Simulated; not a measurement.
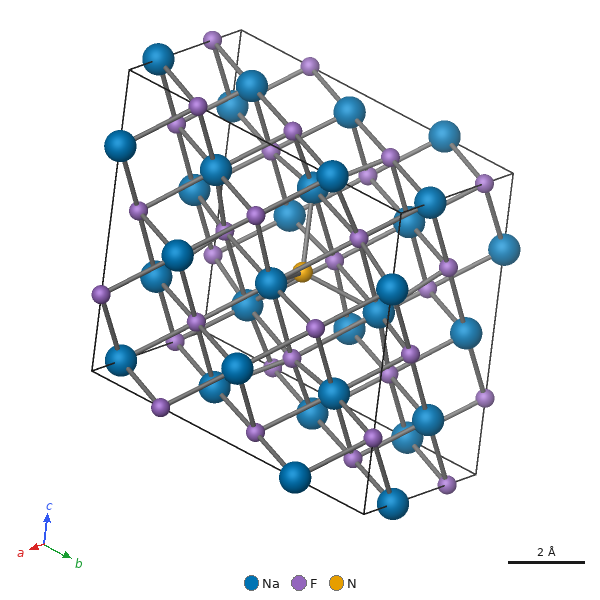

This ball-and-stick model is shown slightly off an axis. One supercell is framed, with atoms on its boundary repeated. The host is NaF, in a cell of 32 sites, and the cell is neutral.

Q: Which defect is modelled here, and what are its neighbours?

A: An interstitial nitrogen atom. It is bonded to four Na in a tetrahedral arrangement at about 2.3 Å.

Computational set-up: DFT PBE, scalar-relativistic, plane waves, PAW, plane-wave cutoff 420 eV, k-grid 2×2×2, Gaussian smearing of 0.01 eV, collinear spins.

Q: Does a spin moment come with the defect?

A: Yes, a net moment of 3.0 μB per cell in this solution.

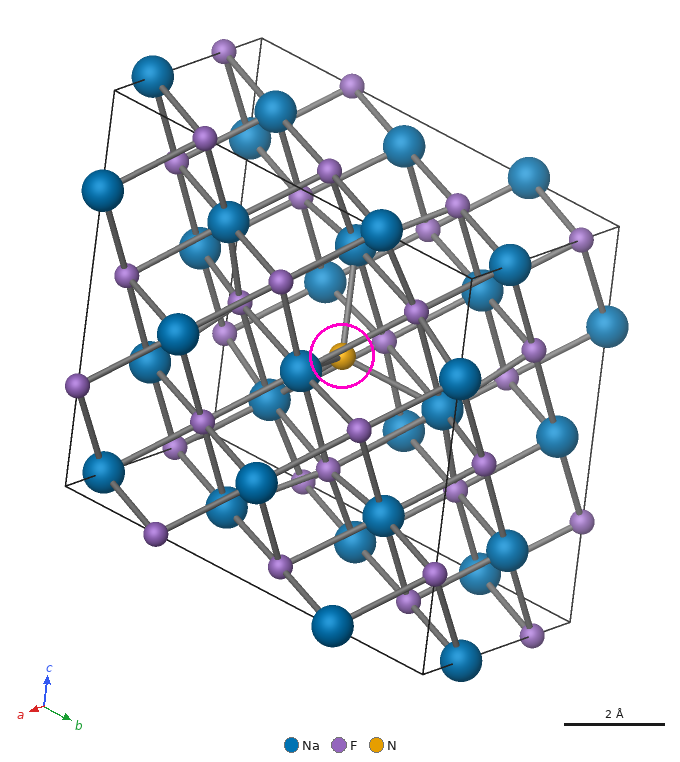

The same cell with a ring at the defect's site.

The atoms were relaxed in the host's cell with DFT PBE, scalar-relativistic, plane waves, PAW.

Run time: a run of the PBE relaxation behind this (33 atoms in its input) took 86 s of wall time on 4 threads of Arm Neoverse V1, with a peak memory of 1.5 GiB. The machine was shared, and the program was a development build.
